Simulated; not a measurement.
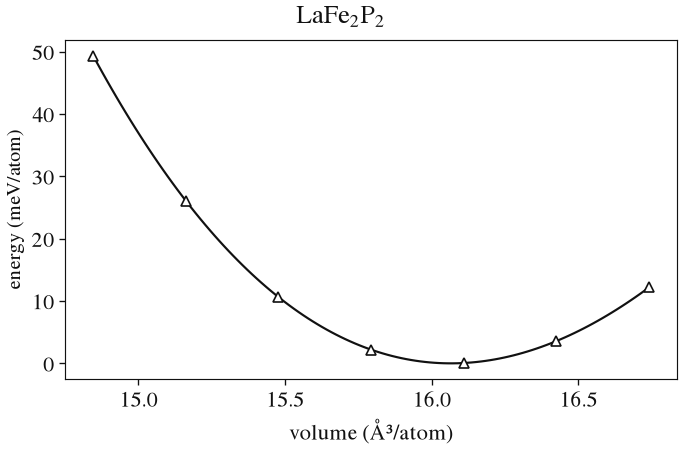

The picture above shows the energy against volume for LaFe₂P₂, space group I4/mmm (No. 139).

Starting cell:
```
CELL_PARAMETERS angstrom
-1.89288 1.89288 5.51002
1.89288 -1.89288 5.51002
1.89288 1.89288 -5.51002
ATOMIC_POSITIONS crystal
La 0.00000 0.00000 0.00000
Fe 0.25000 0.75000 0.50000
Fe 0.75000 0.25000 0.50000
P 0.34774 0.34774 0.00000
P 0.65226 0.65226 0.00000
```

How it was computed, with an electronic-structure code: plane-wave DFT, collinear spins; energies at scaled volumes of the given cell, shape and fractions fixed, counted from the fit's minimum, third-order Birch-Murnaghan fit. Level: PBE, collinear spin.

- k mesh: 10×10×10
- occupations: Fermi–Dirac
- smearing width: 0.05 eV
- potentials: built-in PAW
- wave cutoff: 420 eV
- density cutoff: 1680 eV

From this curve and the settings, what does the calculation give for the pressure at the same points?

The pressure falls from 13.93 GPa at volume 14.85 Å³/atom to −5.57 GPa at 16.74 Å³/atom, and changes sign near 16.07 Å³/atom.

```tsv
volume (Å³/atom)	pressure (GPa)
14.85	13.93
15.16	9.75
15.48	6.00
15.79	2.63
16.11	-0.40
16.43	-3.12
16.74	-5.57
```

Note: shape and atomic fractions are frozen while scaling, which makes layered, chain and framework solids too stiff.

The PBE equation of state behind this (5 atoms in its input) took 2.9 min of wall time on 2 threads of AMD EPYC 7B13 (Zen 3). The host was shared, and the program was a development build.
